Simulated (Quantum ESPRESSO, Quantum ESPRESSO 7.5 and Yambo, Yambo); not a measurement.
# Excitons of GaN (P6_3mc) on ever denser meshes

How far does the k mesh set the exciton binding of GaN (P6_3mc)?

Program: Quantum ESPRESSO 7.5 and Yambo 5.3.0. Level of theory: PBE and many-body steps on it, plane waves. Results are calculated unless marked as measured.

The database entry behind the starting cell has ideal inner coordinates that were not refined, so it need not match the best structure at ambient conditions.

### Step 1. The starting structure

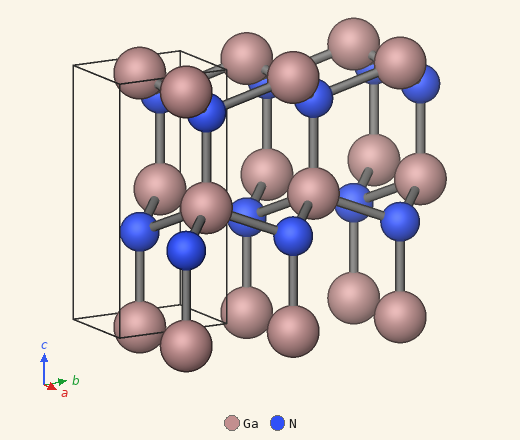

The cell as given, slightly off an axis (gallium pink, nitrogen blue). 2×3×1 cells are drawn. Some periodic images of atoms are drawn too.

The cell and positions come from the Crystallography Open Database and are kept as given unless a step says otherwise.

### Step 2. Empty states on the mesh, 3×3×4 mesh, 93 bands

This step: Quantum ESPRESSO 7.5; DFT, PBE, plane waves, norm-conserving pseudopotentials.

The sums over transitions need many empty states on a uniform mesh; this step solves for them.

pw.in reads:

```
&control
  calculation = 'nscf'
  prefix = 'x'
  outdir = 'o'
  pseudo_dir = 'pseudo'
/
&system
  ibrav = 0
  nat = 4
  ntyp = 2
  ecutwfc = 104.0
  nbnd = 93
  force_symmorphic = .true.
/
&electrons
  conv_thr = 1e-9
  electron_maxstep = 80
  diago_full_acc = .true.
  diago_thr_init = 5e-6
/
ATOMIC_SPECIES
  Ga 69.723 Ga.upf
  N 14.007 N.upf
CELL_PARAMETERS angstrom
  3.1900000000 -0.0000000000 0.0000000000
  -1.5950000000 2.7626210381 0.0000000000
  0.0000000000 0.0000000000 5.1890000000
ATOMIC_POSITIONS crystal
  Ga 0.6666666667 0.3333333333 0.0000000000
  Ga 0.3333333333 0.6666666667 0.5000000000
  N 0.6666666667 0.3333333333 0.3750000000
  N 0.3333333333 0.6666666667 0.8750000000
K_POINTS automatic
  3 3 4 0 0 0
```

On the command line:

```bash
$ OMP_NUM_THREADS=1 mpirun -n 8 pw.x -nk 4 -in pw.in > pw.out
```

The log of the run:

```text
Program PWSCF v.7.5 starts

     This program is part of the open-source Quantum ESPRESSO suite
     for quantum simulation of materials; please cite
         "P. Giannozzi et al., J. Phys.:Condens. Matter 21 395502 (2009);
         "P. Giannozzi et al., J. Phys.:Condens. Matter 29 465901 (2017);
         "P. Giannozzi et al., J. Chem. Phys. 152 154105 (2020);
     in publications or presentations arising from this work. More details at

     Atomic positions and unit cell read from directory:
     o/x.save/

     Message from routine setup:
[...]
-130.4340-130.4340 -81.1732 -81.1732 -81.1732 -81.1732 -81.1728 -81.1728
[...]
66.3447  66.3447  68.6333  68.6333  68.6333  68.6333  70.7513  70.7513
    70.7513  70.7513  70.7538  70.7538  71.5694  71.5694  75.8836  75.8836
    76.6802  76.6802  76.6802  76.6802  77.9320

          k = 0.0000 0.3849 0.0000 (  5529 PWs)   bands (ev):

     [... further k-points ...]

     highest occupied, lowest unoccupied level (ev):    11.6730   13.5979

     XML data file, pseudopotentials, collected wavefunctions

=------------------------------------------------------------------------------=
   JOB DONE.
=------------------------------------------------------------------------------=
```

The job ended after 6.6 s (8 MPI ranks of Arm Neoverse V1, shared host; peak memory 0.55 GiB; 52 s of CPU time).

Numbers from this step:

| Quantity | Value |
| --- | --- |
| gap | 1.925 eV |
| k of the valence top | 0, 0, 0 |
| k of the conduction bottom | 0, 0, 0 |
| least direct gap | 1.925 eV |
| k points computed | 10 |
| lowest point of the top converged band, above the valence top | 65.3898 eV |

On this mesh the gap is 1.925 eV.

The density comes from a self-consistent run that is not shown.

### Step 3. Conversion and set-up

This step: Yambo 5.3.0; conversion and set-up on PBE, plane waves, norm-conserving pseudopotentials.

The states are converted to the many-body program's format and the q mesh is built.

On the command line:

```bash
$ (cd o/x.save; p2y > p2y.log; mv SAVE ../..); yambo > setup.log
```

The log of the run:

```text
 Yambo, version 5.3.0

 [02] CORE Variables Setup
 =========================

  [02.01] Unit cells
  ==================

  Cell kind             :  HCP
  Atoms in the cell     :  Ga  N
  number of Ga atoms    :  2
  number of N  atoms    :  2

  List of atomic masses
  Mass of Ga    :  69.72300
  Mass of N     :  14.00700

  List of atomic coordinates    : [cc]
  Ga1       :  3.014113  1.740199  0.000000  order 1
  Ga2       : -0.30141E-09   3.4804       4.9029      order 2
  N1       :  3.014113  1.740199  3.677171  order 3
[...]
IBZ Q-points                                      :  10
 BZ  Q-points                                      :   36

 K/Q-points units:
 rlu = crystal or reduced units; cc = cartesian coordinates; iku = interal k-units

 Q [ 1]         [rlu]:  0.000000  0.000000  0.000000
 Q [ 2]         [rlu]:  0.000000  0.000000  0.250000
 Q [ 3]         [rlu]:  0.000000  0.000000 -0.500000
[...]
Q [ 8]         [rlu]:  0.333333  0.333333  0.250000
 Q [ 9]         [rlu]:  0.333333  0.333333 -0.500000
 Q [10]         [rlu]: -0.19298E-16 -0.33333      0.25000

  [03.01] X indexes
  =================

   [03.01.01] Sigma indexes
   ========================

 [06] Game Over & Game summary
```

### Step 4. Screening and self-energy, 3×3×4 mesh, 93 bands, screening to 129.3 eV

Now the one-shot GW correction: screening in the RPA, then the self-energy of the levels asked for.

This step: G0W0 on PBE, plane waves, norm-conserving pseudopotentials.

gw1.in reads:

```
HF_and_locXC
gw0
dyson
ppa
em1d
rim_cut
RandQpts= 1000000
RandGvec= 1 RL
EXXRLvcs= 104 Ry
VXCRLvcs= 416 Ry
Chimod= "HARTREE"
% BndsRnXp
 1 | 93 |
%
NGsBlkXp= 9.5 Ry
% LongDrXp
 1 | 1 | 1 |
%
% GbndRnge
 1 | 93 |
%
DysSolver= "n"
ExtendOut
PPAPntXp= 27.21138 eV
% QPkrange
 1 | 1 | 25 | 28 |
%
```

On the command line:

```bash
$ OMP_NUM_THREADS=1 mpirun -n 8 yambo -F gw1.in -J gw1 -C gw1 > gw1.log
```

The log of the run:

```text
 Yambo, version 5.3.0

 [02] CORE Variables Setup
 =========================

  [... cell, symmetries and grids as in the set-up ...]

  [02.05] Energies & Occupations
  ==============================

  [X] === General ===
  [X] Electronic Temperature                        :  0.000000  0.000000 [eV K]
  [X] Bosonic    Temperature                        :  0.000000  0.000000 [eV K]
  [X] Finite Temperature mode                       : no
  [X] El. density                                   :  0.11371E+25 [cm-3]
[...]
Sx RL components                                 :   5563

   QP @ state[ 1 ] K range                          :  1  1
   QP @ state[ 1 ] b range                          :  25  28
   GF energies kind                                 : Perdew, Burke & Ernzerhof(X)+Perdew, Burke & Ernzerhof(C)
   GF WF`s kind                                     : Perdew, Burke & Ernzerhof(X)+Perdew, Burke & Ernzerhof(C)
   Xs energies kind                                 : Perdew, Burke & Ernzerhof(X)+Perdew, Burke & Ernzerhof(C)
   Xs WF`s kind                                     : Perdew, Burke & Ernzerhof(X)+Perdew, Burke & Ernzerhof(C)

 [11] Game Over & Game summary
```

This step gave:

* G0W0 gap on the points computed: 2.751 eV
* starting gap on the mesh: 1.925 eV
* k of the valence top: 0, 0, 0
* k of the conduction bottom: 0, 0, 0
* least direct G0W0 gap on the computed points: 2.751 eV

The gap on the mesh goes from 1.92 eV to 2.75 eV, a correction of +0.83 eV.

The gap opens by 0.826 eV; the next steps shift the empty bands rigidly by 0.826 eV.

### Step 5. Empty states on the mesh, 3×3×4 mesh, 36 bands

This step: Quantum ESPRESSO 7.5; DFT, PBE, plane waves, norm-conserving pseudopotentials.

pw.in, as its differences from that of step 2:

```diff
@@ -11,3 +11,3 @@
   ecutwfc = 104.0
-  nbnd = 93
+  nbnd = 36
   force_symmorphic = .true.
```

On the command line:

```bash
$ OMP_NUM_THREADS=1 mpirun -n 8 pw.x -nk 4 -in pw.in > pw.out
```

The log of the run:

```text
[banner, memory and clock lines left out]
Program PWSCF v.7.5 starts

     Atomic positions and unit cell read from directory:
     o/x.save/

     Message from routine setup:
     using ibrav=0 with symmetry is DISCOURAGED, use correct ibrav instead

     bravais-lattice index     =            0
     lattice parameter (alat)  =       6.0282  a.u.
     unit-cell volume          =     308.5974 (a.u.)^3
     number of atoms/cell      =            4
     number of atomic types    =            2
     number of electrons       =        52.00
[...]
22.9037  22.9037  26.8176  28.1313

          k = 0.0000 0.0000-0.3074 (  5492 PWs)   bands (ev):

  -130.4340-130.4340 -81.1732 -81.1732 -81.1732 -81.1732 -81.1728 -81.1728
[...]
-1.5343  -1.5343  -1.4913  -1.4913   7.8213   7.8213  11.1399  11.1399
    11.1400  11.1400  15.9271  15.9271  20.1777  20.1777  22.1115  22.1115
    22.1115  22.1115  27.9748  27.9749

          k = 0.0000 0.3849 0.0000 (  5529 PWs)   bands (ev):

     [... further k-points ...]

     highest occupied, lowest unoccupied level (ev):    11.6730   13.5979

     XML data file, pseudopotentials, collected wavefunctions
```

The job ended after 1.9 s (8 MPI ranks; peak memory 0.05 GiB; 14 s of CPU time).

Numbers from this step:

| Property | Result |
| --- | --- |
| gap | 1.925 eV |
| k of the valence top | 0, 0, 0 |
| k of the conduction bottom | 0, 0, 0 |
| least direct gap | 1.925 eV |
| k points computed | 10 |
| lowest point of the top converged band, above the valence top | 14.16 eV |

On this mesh the gap is 1.925 eV.

### Step 6. Conversion and set-up

This step: Yambo 5.3.0; conversion and set-up on PBE, plane waves, norm-conserving pseudopotentials.

On the command line:

```bash
$ (cd o/x.save; p2y > p2y.log; mv SAVE ../..); yambo > setup.log
```

The log of the run:

```text
 Yambo, version 5.3.0

 [02] CORE Variables Setup
 =========================

  [02.01] Unit cells
  ==================

  Cell kind             :  HCP
  Atoms in the cell     :  Ga  N
  number of Ga atoms    :  2
  number of N  atoms    :  2

  List of atomic masses
  Mass of Ga    :  69.72300
  Mass of N     :  14.00700

  List of atomic coordinates    : [cc]
  Ga1       :  3.014113  1.740199  0.000000  order 1
  Ga2       : -0.30141E-09   3.4804       4.9029      order 2
  N1       :  3.014113  1.740199  3.677171  order 3
[...]
IBZ Q-points                                      :  10
 BZ  Q-points                                      :   36

 K/Q-points units:
 rlu = crystal or reduced units; cc = cartesian coordinates; iku = interal k-units

 Q [ 1]         [rlu]:  0.000000  0.000000  0.000000
 Q [ 2]         [rlu]:  0.000000  0.000000  0.250000
 Q [ 3]         [rlu]:  0.000000  0.000000 -0.500000
[...]
Q [ 8]         [rlu]:  0.333333  0.333333  0.250000
 Q [ 9]         [rlu]:  0.333333  0.333333 -0.500000
 Q [10]         [rlu]: -0.19298E-16 -0.33333      0.25000

  [03.01] X indexes
  =================

   [03.01.01] Sigma indexes
   ========================

 [06] Game Over & Game summary
```

[end of part 1 of 5]

[Paths, hosts, dates, memory and timing lines, banners, echoed tables and standing remarks are left out of the program output.]

[Logs are printed without paths, hosts, clocks, repeated set-up lines and the standing remarks that a program may print on its own settings, such as how far it seeks lower states.]

[Runs of the session that timed out or met a known fault of the program may be left out.]

[Hosts, paths, dates, database ids (printed as entryN), source tags and the programs' standing remarks are cut or masked in the printed files.]
